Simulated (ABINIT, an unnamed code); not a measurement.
## SiC (Moissanite 3C): elastic constants by linear response

Wanted: the second derivatives of the energy of SiC (Moissanite 3C) by strain, field and displacement.

Main program and level: ABINIT 10.8.3; DFT LDA, scalar-relativistic, plane waves, PseudoDojo norm-conserving pseudopotentials.

The experiments to compare with:

“On melting of silicon carbide under pressure” (2012, arxiv:1210.3244) quotes from earlier work for SiC, 3C polytype (zincblende) (single crystals from silicon oxide and carbon black reaction at 2800 K, annealed in air): lattice constant a (a of cubic 3C-SiC starting crystals) 4.357 Å [Starting-material characterisation; no method, uncertainty or temperature given].

“Infrared properties of SiC particles” (1999, arxiv:astro-ph/9903031) quotes from earlier work for SiC, 3C (beta, cubic zinc blende) (literature average; scatter up to 0.2): ε∞ (high-frequency dielectric constant) 6.49 [average of published experimental values; polytype label garbled in the row, 3C inferred …].

For SiC, zincblende 3C (polycrystalline, some 6H present) (un-implanted polycrystalline wafer, mainly 3C with some 6H), “The effects of helium, strontium, and silver triple ions implanted into SiC” (2023, pmc:10585298) gives, by Raman spectroscopy, 532 nm: Raman mode (TO, upper component of the split transverse peak) about 794.3 cm⁻¹ [polycrystalline mixed 3C/6H wafer; TO peak is split, unlike ideal 3C].

For SiC, 3C (zinc blende) (high-purity CVD 3C-SiC wafer, 292 K), “Optical properties of silicon carbide for astrophysical applications I. New laboratory infrared reflectance spectra and optical constants” (2008, arxiv:0803.1210) gives, by FTIR reflectance, classical dispersion analysis: infrared mode (TO at Gamma) about 797.5 cm⁻¹ [TO position from reflectance band and dispersion fit; imperfect surface polish].

This is a report of a sequence of runs, with most program output left out.

### Step 1. Set-up

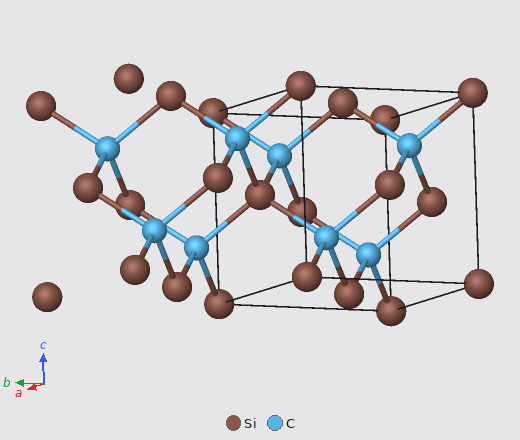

The starting structure, seen from a free direction (silicon brown, carbon blue). 1×2×1 cells are drawn. This picture shows the conventional cell, with its axes. Bonds to atoms that aren't drawn are left out. Some periodic images of atoms are drawn too.

As a file:

```cif
data_structure
_symmetry_space_group_name_H-M 'F-43m'
_symmetry_Int_Tables_number 216
_cell_length_a 4.3257
_cell_length_b 4.3257
_cell_length_c 4.3257
_cell_angle_alpha 90.000
_cell_angle_beta 90.000
_cell_angle_gamma 90.000
_cell_volume 80.94
loop_
_atom_site_label
_atom_site_type_symbol
_atom_site_symmetry_multiplicity
_atom_site_Wyckoff_symbol
_atom_site_fract_x
_atom_site_fract_y
_atom_site_fract_z
_atom_site_occupancy
Si1 Si 4 a 0.00000 0.00000 0.00000 1
C1 C 4 d 0.25000 0.25000 0.75000 1
```

### Step 2. Relaxation

The harmonic expansion starts where the forces on the atoms vanish, and stress shifts the frequencies, so cell and atoms are relaxed with tight thresholds.

The starting cell comes from a relaxation made beforehand in the unnamed code (LDA, PseudoDojo NC).

Input file relax.abi:

```
# relaxation
ionmov 2
optcell 2
dilatmx 1.08
ntime 40
tolmxf 1.0d-05
tolvrs 1.0d-14
prtwf 0
prtden 0
chksymtnons 0

# basis, mesh and filling
ecut 37.0
ecutsm 0.5
ngkpt 10 10 10
nshiftk 1
shiftk 0.0 0.0 0.0
istwfk *1
occopt 1
nband 4
nstep 100
diemac 9.0
prtebands 0
prtgsr 0
useylm 1

# cell and atoms
acell 3*1.0 Angstrom
rprim 
    0.0 2.162856994 2.162856994
    2.162856994 0.0 2.162856994
    2.162856994 2.162856994 0.0
ntypat 2
znucl 14 6
natom 2
typat 1 2
xred 
    0.0 0.0 0.0
    0.25 0.25 0.25
pp_dirpath "./pseudo"
pseudos "Si.upf, C.upf"
```

Run with:

```console
$ OMP_NUM_THREADS=1 mpirun -n 8 abinit relax.abi > relax.log
```

Little changed from the start: no atom moved by 0.005 Å and no cell edge by 0.1 %.

Numbers from this step:

```
volume per atom : 10.12 Å³
pressure        : -0.002733 GPa
```

### Step 3. Ground state

The response is built on these wavefunctions, so the potential is converged far more tightly than an energy would need. ecutsm smooths the kinetic energy at the cutoff, which the strain response needs since the basis changes with the cell.

Input file gs.abi:

```
# ground state
tolvrs 1.0d-16
prtden 1
prtwf 1

# basis, mesh and filling
ecut 37.0
ecutsm 0.5
ngkpt 12 12 12
nshiftk 1
shiftk 0.0 0.0 0.0
istwfk *1
occopt 1
nband 4
nstep 100
diemac 9.0
prtebands 0
prtgsr 0
useylm 1

# cell and atoms
acell 3*1.0 Angstrom
rprim 
    0.0 2.162837277 2.162837277
    2.162837277 0.0 2.162837277
    2.162837277 2.162837277 0.0
ntypat 2
znucl 14 6
natom 2
typat 1 2
xred 
    0.0 0.0 0.0
    0.25 0.25 0.25
pp_dirpath "./pseudo"
pseudos "Si.upf, C.upf"
```

Run with:

```console
$ OMP_NUM_THREADS=1 mpirun -n 8 abinit gs.abi > gs.log
```

Read from the output:

```
pressure : -0.003089 GPa
```

The cell stands at -0.0031 GPa, close enough for phonons.

### Step 4. Empty bands

Empty bands on the ground state's density check that the gap assumed so far is there in this cell.

Input file gap.abi:

```
# empty bands on the ground state's density
iscf -2
getden_filepath "gso_DEN"
tolwfr 1.0d-12
nbdbuf 2
prtwf 0

# basis, mesh and filling
ecut 37.0
ecutsm 0.5
ngkpt 12 12 12
nshiftk 1
shiftk 0.0 0.0 0.0
istwfk *1
occopt 1
nband 8
nstep 100
diemac 9.0
prtebands 0
prtgsr 0
useylm 1

# cell and atoms
acell 3*1.0 Angstrom
rprim 
    0.0 2.162837277 2.162837277
    2.162837277 0.0 2.162837277
    2.162837277 2.162837277 0.0
ntypat 2
znucl 14 6
natom 2
typat 1 2
xred 
    0.0 0.0 0.0
    0.25 0.25 0.25
pp_dirpath "./pseudo"
pseudos "Si.upf, C.upf"
```

Run with:

```console
$ OMP_NUM_THREADS=1 mpirun -n 8 abinit gap.abi > gap.log
```

Numbers from this step:

```
gap on the k-mesh : 1.311 eV
```

In this cell the gap on the mesh is 1.3 eV, indirect (smallest direct 4.6 eV), so fixed occupations hold.

### Step 5. Zone-centre response

The derivative of the wavefunctions by k comes first, since the response to a field is built on it; then the field and the displacements that symmetry doesn't supply are solved at q = 0. Strain perturbations add the elastic and piezoelectric tensors.

It reads the wavefunctions written in step 3.

Input file dfpt_gamma.abi:

```
ndtset 2

# common to the responses
getwfk_filepath "gso_WFK"
kptopt 2
nqpt 1
qpt 0.0 0.0 0.0
asr 0
chneut 0

# d/dk
rfelfd1 2
rfdir1 1 1 1
iscf1 -3
tolwfr1 1.0d-20

# displacements, field, strain
rfphon2 1
rfatpol2 1 2
rfdir2 1 1 1
rfelfd2 3
getddk2 1
rfstrs2 3
tolvrs2 1.0d-10
prtwf2 0

# basis, mesh and filling
ecut 37.0
ecutsm 0.5
ngkpt 12 12 12
nshiftk 1
shiftk 0.0 0.0 0.0
istwfk *1
occopt 1
nband 4
nstep 100
diemac 9.0
prtebands 0
prtgsr 0
useylm 1

# cell and atoms
acell 3*1.0 Angstrom
rprim 
    0.0 2.162837277 2.162837277
    2.162837277 0.0 2.162837277
    2.162837277 2.162837277 0.0
ntypat 2
znucl 14 6
natom 2
typat 1 2
xred 
    0.0 0.0 0.0
    0.25 0.25 0.25
pp_dirpath "./pseudo"
pseudos "Si.upf, C.upf"
```

Run with:

```console
$ OMP_NUM_THREADS=1 mpirun -n 8 abinit dfpt_gamma.abi > dfpt_gamma.log
```

This step gave:

```
miss of the charge sum rule                                       : 0.001602 e
largest acoustic frequency at the zone centre before the sum rule : 0.44 cm⁻¹
highest optical zone-centre mode (no LO-TO term)                  : 798 cm⁻¹
lowest optical zone-centre mode                                   : 798 cm⁻¹
mean high-frequency dielectric constant                           : 6.880
largest Born charge in size (third of the trace)                  : 2.723 e
```

Born charge (rows field, columns displacement), before the sum rule (e), principal values of the symmetric part by kind of site:

```tsv
atom	atoms with these values	low	middle	high	mean
Si1	1	2.72	2.72	2.72	2.72
C2	1	-2.72	-2.72	-2.72	-2.72
```

In full for C2:

```
-2.72  0.00  0.00
 0.00 -2.72  0.00
 0.00  0.00 -2.72
```

High-frequency dielectric tensor:

```
6.88 0.00 0.00
0.00 6.88 0.00
0.00 0.00 6.88
```

The acoustic modes at Γ come out as far as 0.4 cm⁻¹ from zero, where they should vanish, a small numerical error; the Born charges miss their sum rule by 0.0016 e, which is good.

### Step 6. Zone-centre analysis

anaddb reads the merged derivatives, imposes the acoustic sum rule and charge neutrality, and adds the LO-TO term along chosen directions. Relaxed-ion constants follow from the clamped ones, the internal strain and the force constants.

Input file anaddb.abi:

```
ddb_filepath "gamma_DDB"
output_file "anaddb.abo"
outdata_prefix "anaddb"
asr 1
chneut 1
enunit 2
eivec 1
nph1l 1
qph1l 0.0 0.0 0.0 1.0
dieflag 3
nph2l 3
qph2l 
    1.0 0.0 0.0 0.0
    0.0 0.0 1.0 0.0
    1.0 1.0 1.0 0.0
elaflag 3
instrflag 1
piezoflag 3
```

Input file mrgddb.in:

```
gamma_DDB
merged
2
dfpt_gammao_DS2_DDB
gso_DDB
```

Run with:

```console
$ mrgddb < mrgddb.in > mrgddb.log
$ OMP_NUM_THREADS=1 anaddb anaddb.abi > anaddb.log
```

This step gave:

```
mean static dielectric constant      : 10.24
highest mode moved by the LO-TO term : 973.8 cm⁻¹
```

No LO-TO term; unit eigenvectors of the mass-weighted matrix, from anaddb's displacements. Modes at Γ, with each element's share of the kinetic energy:

```tsv
mode	frequency (cm⁻¹)	symmetry	Si %	C %
1	0.0	acoustic	70	30
2	0.0	acoustic	70	30
3	0.0	acoustic	70	30
4	798.0	T2	30	70
5	798.0	T2	30	70
6	798.0	T2	30	70
```

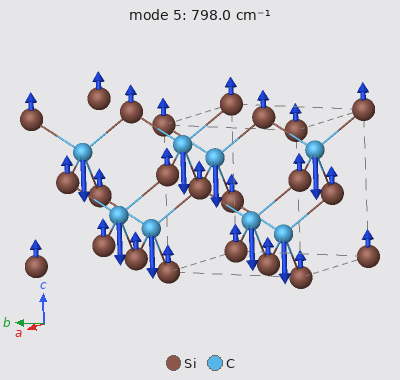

Displacement patterns of mode 5 at Γ; arrows are exaggerated. Bonds to atoms that aren't drawn are left out. 1×2×1 conventional cells are drawn. Some periodic images of atoms are drawn too.

Trace of the oscillator strength, degenerate modes summed. Lines of the infrared spectrum (strongest = 100):

```tsv
position (cm⁻¹)	lines merged	IR intensity, relative
798	3	100
```

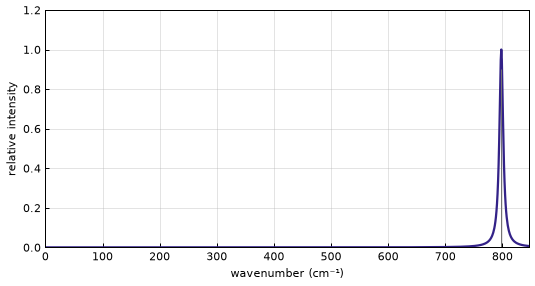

The infrared spectrum, broadened with Lorentzians of width 8 cm⁻¹; bars mark the lines.

Static dielectric tensor (ions relaxed, fixed cell):

```
10.24  0.00  0.00
 0.00 10.24  0.00
 0.00  0.00 10.24
```

C, clamped ions (GPa):

```
401.2 140.2 140.2   0.0   0.0   0.0
140.2 401.2 140.2   0.0   0.0   0.0
140.2 140.2 401.2   0.0   0.0   0.0
  0.0   0.0   0.0 284.2   0.0   0.0
  0.0   0.0   0.0   0.0 284.2   0.0
  0.0   0.0   0.0   0.0   0.0 284.2
```

C, relaxed ions (GPa):

```
401.2 140.2 140.2   0.0   0.0   0.0
140.2 401.2 140.2   0.0   0.0   0.0
140.2 140.2 401.2   0.0   0.0   0.0
  0.0   0.0   0.0 254.0   0.0   0.0
  0.0   0.0   0.0   0.0 254.0   0.0
  0.0   0.0   0.0   0.0   0.0 254.0
```

Piezoelectric e, clamped ions (C/m²). Tensor:

```tsv
field along	xx	yy	zz	yz	xz	xy
x	0	0	0	-0.9052	0	0
y	0	0	0	0	-0.9052	0
z	0	0	0	0	0	-0.9052
```

Piezoelectric e, relaxed ions (C/m²). Tensor:

```tsv
field along	xx	yy	zz	yz	xz	xy
x	0	0	0	0.0425	0	0
y	0	0	0	0	0.0425	0
z	0	0	0	0	0	0.0425
```

The rule moves no optical mode by more than 0.1 cm⁻¹.

### Step 7. A second program

A second program on the same cell, potentials, cutoff and meshes tests the implementation of the phonon response, not its convergence. Its field response is summed in its own way.

This step: DFT LDA, scalar-relativistic, plane waves, PseudoDojo norm-conserving pseudopotentials (unnamed code).

Input file input.yaml:

```yaml
crystal:
  lattice:
    - [0.0, 2.1628372774, 2.1628372774]
    - [2.1628372774, 0.0, 2.1628372774]
    - [2.1628372774, 2.1628372774, 0.0]
  atoms:
    - { symbol: Si, position: [0.0, 0.0, 0.0] }
    - { symbol: C, position: [0.25, 0.25, 0.25] }
kpoints:
  mp_grid: { grid: [12, 12, 12] }
hamiltonian:
  xc: lda
  pseudopotentials: { kind: nc, accuracy: standard }
scf:
  occupations: { method: fixed }
output:
  eigenvalues: true
basis:
  ecutwfc: 1006.821
phonons:
  method: dfpt
  dielectric: true
  rigid_motions: translations
```

Run with:

```console
$ dft run input.yaml --threads 8 --pin off --max-ram 16384MiB --backend cpu --events-out ev --progress --plain --runs-dir out
```

The job ended after 13 s (8 threads; peak memory 0.82 GiB).

Read from the output:

```
sum-rule residual before enforcement             : 1.01e-4 eV/Å²
miss of the charge sum rule                      : 2.40e-4 e
estimated error of the dielectric tensor         : 0.01932
estimated error of the Born charges              : 0.008781 e
highest optical zone-centre mode (no LO-TO term) : 798.0 cm⁻¹
lowest optical zone-centre mode                  : 798.0 cm⁻¹
mean high-frequency dielectric constant          : 6.870
largest Born charge in size (third of the trace) : 2.722 e
mean static dielectric constant                  : 10.23
highest mode moved by the LO-TO term             : 974.0 cm⁻¹
```

Transverse modes. Lines of the infrared spectrum (strongest = 100):

```tsv
position (cm⁻¹)	label	IR intensity ((D/Å)²/amu), degenerate modes summed, relative
798	T2	100
```

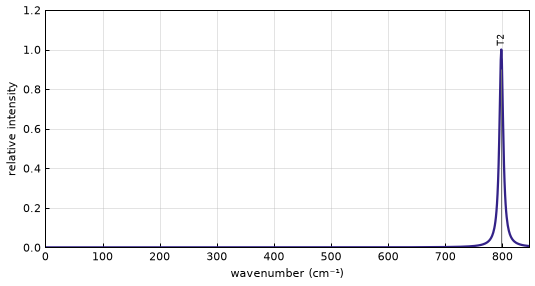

The infrared spectrum, broadened with Lorentzians of width 8 cm⁻¹; bars mark the lines.

### Step 8. The two compared: ABINIT PseudoDojo and the unnamed code, PseudoDojo

Worked out from the results:

```yaml
root_mean_square_difference: 0.01 cm⁻¹
largest_difference: 0.01 cm⁻¹
```

Frequencies side by side, by row:

```tsv
q (reciprocal lattice)	mode	ABINIT PseudoDojo (cm⁻¹)	unnamed code, PseudoDojo (cm⁻¹)
0 0 0	1	0	0
0 0 0	2	0	0
0 0 0	3	0	0
0 0 0	4	798	798
0 0 0	5	798	798
0 0 0	6	798	798
```

The two runs side by side. Further quantities:

```tsv
quantity	ABINIT PseudoDojo	unnamed code, PseudoDojo
mean ε∞	6.88	6.869
largest Born charge in size (e; the first before, the second after the charge sum rule)	2.723	2.722
summed IR intensity ((D/Å)²/amu)	60.98	60.97
```

At the zone centre the largest difference (acoustic modes at Γ apart) is 0.001 % of the highest mode.

### Step 9. Finite strains in the unnamed code

Finite strains of the cell give the same constants by another road.

input.yaml, as its differences from that of step 7:

```diff
@@ -16,2 +16,4 @@
 output:
+  forces: true
+  stress: true
   eigenvalues: true
@@ -19,5 +21,3 @@
   ecutwfc: 1006.821
-phonons:
-  method: dfpt
-  dielectric: true
-  rigid_motions: translations
+elastic:
+  mode: relaxed_ion
```

Elapsed: 32 s, on 8 threads; peak memory 0.58 GiB; 3.9 min of CPU time.

This step gave:

| Quantity | Value |
| --- | --- |
| pressure | 0.004652 GPa |

The Voigt bulk modulus by finite strains is 228.2 GPa.

### Step 10. Side by side

The two runs side by side. Further quantities:

```tsv
quantity	ABINIT	unnamed code
C11 (GPa)	401.2	403.2
C12 (GPa)	140.2	140.6
C13 (GPa)	140.2	140.6
C22 (GPa)	401.2	403.2
C23 (GPa)	140.2	140.6
C33 (GPa)	401.2	403.2
C44 (GPa)	254	254.5
C55 (GPa)	254	254.5
C66 (GPa)	254	254.5
```

### Step 11. What came out

```
space group after relaxation                                           : F-43m
volume per atom                                                        : 10.1 Å³
highest optical zone-centre mode (no LO-TO term)                       : 798 cm⁻¹
highest mode moved by the LO-TO term                                   : 973.8 cm⁻¹
mean high-frequency dielectric constant                                : 6.88
largest Born charge in size (third of the trace)                       : 2.72 e
mean static dielectric constant                                        : 10.2
C11, C33, C44, C12 (relaxed ions)                                      : 401.2, 401.2, 254.0, 140.2 GPa
imaginary optical modes at the zone centre (no q mesh in this session) : none
largest difference from the unnamed code, PseudoDojo                             : 0.01 cm⁻¹
```

SiC (Moissanite 3C) has a bulk modulus of 227.2 GPa (Voigt mean, relaxed ions). Its largest piezoelectric constant is 0.043 C/m² in size. At the LDA level the optical modes of SiC (Moissanite 3C) at the zone centre (no LO-TO term) lie at 798 cm⁻¹. Along the directions run, the highest mode that the macroscopic field moves lies at 974 cm⁻¹. Lattice motion raises the mean dielectric constant from 6.880 to 10.24. Letting the ions relax under strain lowers the stiffness by up to 30 GPa. Strain response and finite strains agree within 0.5 % of the largest constant. The Lyddane-Sachs-Teller relation holds: (ωLO/ωTO)² is 1.49 and ε₀/ε∞ is 1.49. ABINIT PseudoDojo and the unnamed code, PseudoDojo agree to 0.01 cm⁻¹ (0.001 % of the highest mode compared) on all solved modes but the acoustic ones at Γ, without the LO-TO term. These are harmonic frequencies at zero temperature: anharmonic shifts and linewidths and thermal expansion are left out. The unnamed code warns that the cutoff lies 10 % under the one recommended for these files; agreement at one cutoff is not convergence.

Calculation against experiment:

```
                                       quantity  measured  LDA PseudoDojo norm-conserving, ABINIT  LDA PseudoDojo norm-conserving
                         lattice constant a (Å)     4.357                          4.326 (-0.7 %)                               -
                        ε∞ (mean of the tensor)      6.49                           6.88 (+6.0 %)                   6.87 (+5.8 %)
Raman mode, TO, upper component of the … (cm⁻¹)     794.3                            798 (+0.5 %)                    798 (+0.5 %)
              infrared mode, TO at Gamma (cm⁻¹)     797.5                            798 (+0.1 %)                    798 (+0.1 %)
```

Measured values from arxiv:1210.3244 (2012), arxiv:astro-ph/9903031 (1999), pmc:10585298 (2023) and arxiv:0803.1210 (2008).

**Verdict.** The lattice constant a is off by -0.7 %: fair agreement. The ε∞ is off by +6.0 % at LDA PseudoDojo norm-conserving, ABINIT: good agreement. The Raman mode is off by +0.5 % at LDA PseudoDojo norm-conserving, ABINIT: good agreement. The infrared mode is off by +0.1 % at LDA PseudoDojo norm-conserving, ABINIT: good agreement. The grades are ours: good and fair within 0.7 and 1.5 % for the lattice constant a, 7 and 18 % for the ε∞, 3 and 7 % for the Raman mode and 3 and 7 % for the infrared mode. Zero-point motion and thermal expansion (measured at up to 292 K) are not in the computed lattice constants, Raman mode and infrared mode.

[Host names and launcher messages were left out of these logs when they were recorded.]

[Logs are printed without paths, hosts, clocks, repeated set-up lines and the standing remarks that a program may print on its own settings, such as how far it seeks lower states.]

[Hosts, paths, dates, database ids (printed as entryN), source tags and the programs' standing remarks are cut or masked in the printed files.]
